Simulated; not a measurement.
# Starting-point dependence of the GW gap of HfSiO4 (Hafnon)

One-shot GW is not self-consistent; how far does the start matter for HfSiO4 (Hafnon)?

Program: an electronic-structure code. Level of theory: G0W0 on several functionals, plane waves, PAW. Results are calculated unless marked as measured.

## (1) The starting structure

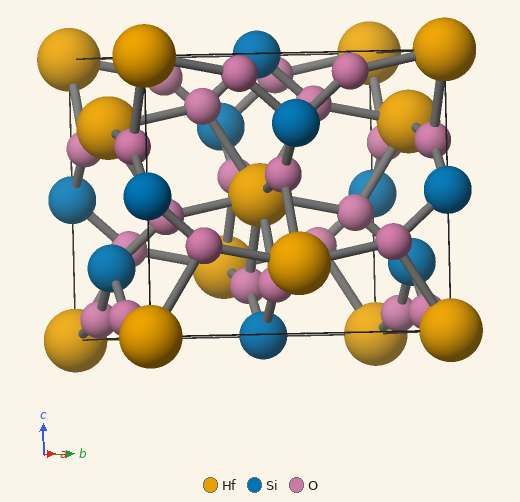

Start, viewed slightly off an axis; hafnium orange, silicon blue, oxygen pink. This picture shows the conventional cell, with its axes. Some periodic images of atoms are drawn too.

The cell and positions come from the Crystallography Open Database and are kept as given unless a step says otherwise. Spin-orbit coupling is left out unless a step names it.

## (2) G0W0 on PBE

Now the one-shot GW correction: screening in the RPA, then the self-energy of the levels asked for. This step takes PAW set soft_1 files.

This step: G0W0 on PBE, plane waves, PAW; PAW set soft_1.

Input file input.yaml:

```yaml
crystal:
  lattice:
    - [-3.28625, 3.28625, 2.9816]
    - [3.28625, -3.28625, 2.9816]
    - [3.28625, 3.28625, -2.9816]
  atoms:
    - { symbol: Hf, position: [0.75, 0.25, 0.5] }
    - { symbol: Hf, position: [0.0, 0.0, 0.0] }
    - { symbol: Si, position: [0.25, 0.75, 0.5] }
    - { symbol: Si, position: [0.5, 0.5, 0.0] }
    - { symbol: O, position: [0.1353, 0.3198, 0.8155] }
    - { symbol: O, position: [0.0698, 0.7543, 0.6845] }
    - { symbol: O, position: [0.5043, 0.3198, 0.1845] }
    - { symbol: O, position: [0.0698, 0.3853, 0.3155] }
    - { symbol: O, position: [0.6147, 0.9302, 0.6845] }
    - { symbol: O, position: [0.6802, 0.8647, 0.1845] }
    - { symbol: O, position: [0.2457, 0.9302, 0.3155] }
    - { symbol: O, position: [0.6802, 0.4957, 0.8155] }
kpoints:
  mp_grid: { grid: [4, 4, 4] }
hamiltonian:
  xc: pbe
  pseudopotentials: { kind: paw, paw: { folder: soft_1 } }
scf:
  occupations: { method: fixed }
gw:
  n_empty_bands: 328
  ecut_chi: 108
  qp_bands: [v4, c4]
  qp_kpoints: band_edges
  screening: { model: contour_deformation }
```

Started as:

```bash
$ dft run input.yaml --threads 4 --pin off --max-ram 138240MiB --backend cuda --events-out ev --progress --plain --runs-dir out --devices 1 --max-vram 26GiB
```

Numbers of over 12 decimals in the logs are rounded to 6 here.

The log of the run:

```text
GPUs: using 1 of 1 available (devices: 1).
Engine: dft, x86_64-unknown-linux-gnu
Pseudopotentials: kind: paw
Pseudopotential: Hf, paw, valence charge 26, recommended cutoff 420 eV (normal), soft_1/Hf.paw
Pseudopotential: Si, paw, valence charge 4, recommended cutoff 420 eV (normal), soft_1/Si.paw
Pseudopotential: O, paw, valence charge 6, recommended cutoff 420 eV (normal), soft_1/O.paw
Functional definition: PBE
  parameter kappa = 0.804
  parameter beta = 0.066725
  exchange = pbe_x(kappa = kappa, mu = beta*pi^2/3)
  correlation = pbe_c(beta = beta)
device memory: the entry about to start is reckoned to put 4.3 GiB on a device that reports 47.6 GiB free (of which the cap on the GPU budget leaves the run 26.0 GiB)
GPU FFT provider: cuFFT
GPU libraries: cuBLAS 13.8.2, cuFFT 12.4.0, cuSOLVER 12.3.4
Crystal: 12 atoms, lattice volume = 128.798 Å³
Basis set: ecut = 420 eV, 2513 PW (Γ)
Bands: 66, of which v1, the nominal top of the filled ones, is band 54 counted from 1 (53 counted from 0)
Symmetry: 16 space group operations
Space group: I41/amd (ITA 141), of the structure as read, at distance tolerance 5.1e-5 Å
k-points: 13 of 64
Non-local potential: Hf, projectors of the file, l = 0: 3, l = 1: 2, l = 2: 2, l = 3: 3
Non-local potential: Si, projectors of the file, l = 0: 2, l = 1: 2, l = 2: 1
Non-local potential: O, projectors of the file, l = 0: 2, l = 1: 2, l = 2: 1
PAW form: soft (Blöchl's): semilocal exchange-correlation on the pseudo side does not see the compensation charge
PAW one-centre angular grid: Hf, 590 points (default); XC on 64 Gauss nodes
PAW one-centre angular grid: Si, 110 points (default); XC on 64 Gauss nodes
PAW one-centre angular grid: O, 110 points (default); XC on 64 Gauss nodes
Initial density: superposition of atomic densities (chi_scale 0.1, normalization cell, long waves kept (reshape's long-wave potential 0.03 eV rms))
Initial wavefunctions: pseudopotential atomic-orbital guess
GPU buffer pool allocated for 64000 grid points (all kernels)
GPU transforms: local potential and band sums: pruned to the plane-wave sphere, on 40×40×40
Functional: x = pbe(κ = 0.804, μ = 0.219515), c = pbe(β = 0.066725)
SCF iter   1: F=—  HF=-37280.946679 eV  |F-HF|=—  |Δ(HF+E_count)|=         —  Δρ=1.11e-1  dr2=2.33e1  ethr=3.10e-3  ⟨swp⟩=5.0  Hψ=3021  notcnv=0  defer=119
preconditioner: auto → Resta (q_TF=auto, 2.649 Å⁻¹)  ε∞=4.8  [insulator: Δε(μ)=3.444 eV  Ē_g=16.031 eV  n_scr=42 (ndim 8)  ℏωp=31.4 eV  f_vac=0.000  ε∞_Penn≈4.8]
SCF iter   2: F=—  HF=-37274.931844 eV  |F-HF|=—  |Δ(HF+E_count)|=    6.01e0  Δρ=5.10e-2  dr2=4.51e0  ethr=3.10e-3  ⟨swp⟩=3.0  Hψ=1817  notcnv=0  defer=123
SCF iter   3: F=—  HF=-37273.696013 eV  |F-HF|=—  |Δ(HF+E_count)|=    1.24e0  Δρ=2.44e-2  dr2=6.97e-1  ethr=3.10e-3  ⟨swp⟩=2.5  Hψ=1447  notcnv=0  defer=119
SCF iter   4: F=—  HF=-37273.314254 eV  |F-HF|=—  |Δ(HF+E_count)|=   3.82e-1  Δρ=1.07e-2  dr2=9.70e-2  ethr=6.46e-4  ⟨swp⟩=2.9  Hψ=1648  notcnv=0  defer=123
SCF iter   5: F=—  HF=-37273.373200 eV  |F-HF|=—  |Δ(HF+E_count)|=   5.89e-2  Δρ=2.68e-3  dr2=1.02e-2  ethr=8.98e-5  ⟨swp⟩=2.0  Hψ=1651  notcnv=0  defer=130
SCF iter   6: F=—  HF=-37273.374869 eV  |F-HF|=—  |Δ(HF+E_count)|=   1.67e-3  Δρ=1.72e-3  dr2=2.32e-3  ethr=9.40e-6  ⟨swp⟩=2.2  Hψ=1463  notcnv=0  defer=130
SCF iter   7: F=—  HF=-37273.374455 eV  |F-HF|=—  |Δ(HF+E_count)|=   4.13e-4  Δρ=5.80e-4  dr2=4.53e-4  ethr=2.15e-6  ⟨swp⟩=2.0  Hψ=1501  notcnv=0  defer=130
SCF iter   8: F=—  HF=-37273.374933 eV  |F-HF|=—  |Δ(HF+E_count)|=   4.78e-4  Δρ=9.31e-5  dr2=1.17e-5  ethr=4.20e-7  ⟨swp⟩=2.0  Hψ=1506  notcnv=0  defer=116
SCF iter   9: F=—  HF=-37273.374948 eV  |F-HF|=—  |Δ(HF+E_count)|=   1.47e-5  Δρ=3.42e-5  dr2=1.51e-6  ethr=1.09e-8  ⟨swp⟩=2.0  Hψ=1534  notcnv=0  defer=65
SCF iter  10: F=-37273.374948 eV  HF=-37273.374948 eV  |F-HF|=8.11e-9  |Δ(HF+E_count)|=   5.87e-8  Δρ=3.50e-6  dr2=1.76e-8  ethr=9.26e-11  ⟨swp⟩=10.5  Hψ=4191  notcnv=0
SCF 1 converged in 10 iterations: F = -37273.374948 eV  dr2 = 1.76e-8
  greatest PAW one-centre occupation: 0.999 electrons in one spin orbital (limit 2), on the Hf atom at site 1 (counted from 0), in its partial waves of l = 0
device memory: the entry about to start is reckoned to put 5.5 GiB (of the 5.6 GiB reckoned in all, the device holds 0.1 GiB already) on a device that reports 47.5 GiB free (of which the cap on the GPU budget leaves the run 26.0 GiB)
NSCF: frozen V_eff on 13 k-points
the band table was solved once the SCF had ended and its energy, with any forces and stress, was formed, with the checks that follow a solve (3393 applications of the Hamiltonian). They found nothing against the state; the energy, forces and stress were not computed again (output.eigenvalues in the input reference)
device memory: the entry about to start is reckoned to put 6.0 GiB on a device that reports 47.5 GiB free (of which the cap on the GPU budget leaves the run 26.0 GiB)
NSCF: frozen V_eff on 13 k-points
G₀W₀ screening: q 1/13
[... further progress lines ...]
device memory: the entry about to start is reckoned to put 1.0 GiB on a device that reports 47.3 GiB free (of which the cap on the GPU budget leaves the run 26.0 GiB)
NSCF: frozen V_eff on 1 k-points
SCF converged after 10 iterations
Free energy (F): -37273.374948 eV
Harris-Foulkes:  -37273.374948 eV  (|F-HF|=8.11e-9)
Internal energy: -37273.374948 eV  (E = F + TS)
E sigma→0 (E₀):  -37273.374948 eV
Fermi energy:    9.442400 eV
--- Per-component energies (eV) ---
  E_band       = -274.576571
  E_kinetic    = 2265.707639
  E_local      = -18426.299312  (includes V_loc(G=0)·N_el)
  E_nonlocal   = 593.294804
  E_hartree    = 8558.108426
  E_xc         = -1223.114673
  E_vxc        = -1342.095228  (∫ρ·V_xc dr)
  E_paw        = -17729.666712  (= ΣΔE_a)
  E_vpaw       = -481.397773  (= ΣTr[D̂ρ^β])
  E_aug_tail   = 0.006530  (compensation charges beyond the density's cutoff)
  E_ewald      = -11311.411650
  E_smearing   = -0.000000  (= −TS)
  E_closure    = -0.000000  (closes the sum)
  Σ components = -37273.374948   (vs F -37273.374948, Δ=0.00e0)
--- Band table (eV; the first three rows and the last of 13) ---
  k-point 0: bands = [... 50 lower, 8.8815, 8.8815, 8.8968, 9.4424, 15.2888, 15.5598, 15.7007, 15.7424, ... 8 higher]
  k-point 1: bands = [... 50 lower, 8.6097, 8.7360, 8.8812, 9.2003, 15.0981, 15.1530, 15.6623, 15.7288, ... 8 higher]
  k-point 2: bands = [... 50 lower, 8.5345, 8.5345, 8.8578, 8.8578, 14.9145, 14.9145, 16.0285, 16.0285, ... 8 higher]
  k-point 12: bands = [... 50 lower, 8.3619, 8.3619, 8.5819, 8.5819, 15.7490, 15.7490, 16.1382, 16.1382, ... 8 higher]
--- G₀W₀: contour deformation, 6 samples at zero and on the imaginary axis and 2 off it, 64 q-points, 328 empty bands' worth ---
  eigenvalues of the whole cell's RPA ε∞ on this k-mesh (on a slab, of 1 + 4πα/V) = 3.6965, 3.6965, 3.9042; static W/v taken at q = 0 is 0.265581
  bands read: the sum over 382 bands ends inside a degenerate multiplet in 2 slots, whose members it reads at an even weight; the widest, k=0: bands 382 to 383 (counted from 1) at 1/2 each
  gw.qp_kpoints: band_edges: 12 of 13 stored k-points solved, in 1 pass; an edge of the gap read off the rows below is read off those points alone
    valence top: of the k-points left out ik 12 came nearest to being solved in a further pass, in band 54 (counted from 1, as in the quasiparticle table): it holds the edge there only if its correction is more favourable than any solved in that band by at least 0.828 eV; those differ by 0.125 eV
    conduction bottom: of the k-points left out ik 12 came nearest to being solved in a further pass, in band 57 (counted from 1, as in the quasiparticle table): it holds the edge there only if its correction is more favourable than any solved in that band by at least 1.027 eV; those differ by 0.444 eV
    ik  band        ε_KS         Σx   Σc(E_QP)       V_xc       Z   E_QP_lin       E_QP  E_QP is
     0    51      8.8815   -26.9861     4.5981   -21.5041  0.7857     7.9901     7.9976  root
     0    52      8.8815   -26.9861     4.5981   -21.5041  0.7857     7.9901     7.9976  root
     0    53      8.8968   -26.3592     4.8645   -20.5255  0.7761     7.9172     7.9277  root
     0    54      9.4424   -26.6162     4.7828   -20.9482  0.7789     8.5491     8.5572  root
     0    55     15.2888   -11.9095    -5.0097   -18.1549  0.8140    16.5402    16.5245  root
     0    56     15.5598   -12.2088    -4.7131   -18.1749  0.8120    16.8286    16.8128  root
     0    57     15.7007    -9.2791    -4.1352   -14.3323  0.8400    16.6242    16.6187  root
     0    58     15.7424   -12.6111    -4.7972   -18.6868  0.8203    17.0357    17.0209  root
     1    51      8.6097   -25.9743     4.6139   -20.4001  0.7803     7.6396     7.6494  root
     1    52      8.7360   -26.6458     4.5564   -21.1918  0.7844     7.8305     7.8384  root
     1    53      8.8812   -26.4360     4.7726   -20.7068  0.7785     7.9147     7.9246  root
     1    54      9.2003   -26.3665     4.7865   -20.6494  0.7784     8.2605     8.2697  root
     1    55     15.0981   -11.5275    -4.8690   -17.5820  0.8188    16.2970    16.2836  root
     1    56     15.1530   -11.1943    -4.6129   -16.9507  0.8211    16.3080    16.2964  root
     1    57     15.6623   -12.1503    -4.6640   -18.0468  0.8240    16.9079    16.8948  root
     1    58     15.7288   -12.0932    -4.7767   -18.1087  0.8231    16.9812    16.9676  root
     2    51      8.5345   -25.9914     4.7337   -20.2590  0.7783     7.5248     7.5359  root
     2    52      8.5345   -25.9914     4.7337   -20.2590  0.7783     7.5248     7.5359  root
     2    53      8.8578   -26.2220     4.7744   -20.4703  0.7781     7.8700     7.8805  root
     2    54      8.8578   -26.2220     4.7744   -20.4703  0.7781     7.8700     7.8805  root
     2    55     14.9145   -10.9846    -4.6503   -16.7501  0.8236    16.0405    16.0296  root
     2    56     14.9145   -10.9846    -4.6503   -16.7501  0.8236    16.0405    16.0296  root
     2    57     16.0285   -11.7020    -4.7555   -17.6779  0.8232    17.2622    17.2489  root
     2    58     16.0285   -11.7020    -4.7555   -17.6779  0.8232    17.2622    17.2489  root
[...]
11    51      8.3700   -26.0791     4.6793   -20.4071  0.7798     7.3665     7.3773  root
    11    52      8.3700   -26.0791     4.6793   -20.4071  0.7798     7.3665     7.3773  root
    11    53      8.6994   -26.2719     4.6993   -20.6064  0.7797     7.7232     7.7332  root
    11    54      8.6994   -26.2719     4.6993   -20.6064  0.7797     7.7232     7.7332  root
    11    55     15.3171   -11.9958    -4.6359   -17.8378  0.8160    16.5368    16.5231  root
    11    56     15.3171   -11.9958    -4.6359   -17.8378  0.8160    16.5368    16.5231  root
    11    57     16.1319   -12.3724    -4.8867   -18.5535  0.8185    17.4422    17.4263  root
    11    58     16.1319   -12.3724    -4.8867   -18.5535  0.8185    17.4422    17.4263  root
```

Wall time 27 s (1 × NVIDIA H100 80GB HBM3 (shared by 3 runs) with 4 threads of AMD EPYC 7R13 (Zen 3), shared host); peak memory 1.6 GiB; 46 s of CPU time.

Numbers from this step:

* bands summed: 382
* RPA ε∞ on this mesh (eigenvalues): 3.697, 3.697, 3.904
* plane waves in the screening matrix: 345
* q-points in the mesh: 64
* G0W0 gap on the mesh: 7.472 eV
* k of the valence top: 0, 0, 0
* k of the conduction bottom: 0, 0, -0.5
* starting gap on the mesh: 5.472 eV
* Z at the valence top: 0.7789
* Z at the conduction bottom: 0.8236
* least direct G0W0 gap on the computed points: 7.966 eV

The gap on the mesh goes from 5.47 eV to 7.47 eV, a correction of +2.00 eV. Between the two edge states, bare exchange in place of the xc potential would open the gap by 11.43 eV, and correlation takes back 9.43 eV.

(Continued in part 2 of 2.)

[Paths, hosts, dates, memory and timing lines, banners, echoed tables and standing remarks are left out of the program output.]

[Logs are printed without paths, hosts, clocks, repeated set-up lines and the standing remarks that a program may print on its own settings, such as how far it seeks lower states.]

[Runs of the session that timed out or met a known fault of the program may be left out.]

[Cells called generated may have been cut or substituted from an entry of the Crystallography Open Database or the Materials Project.]

[Hosts, paths, dates, database ids (printed as entryN), source tags and the programs' standing remarks are cut or masked in the printed files.]
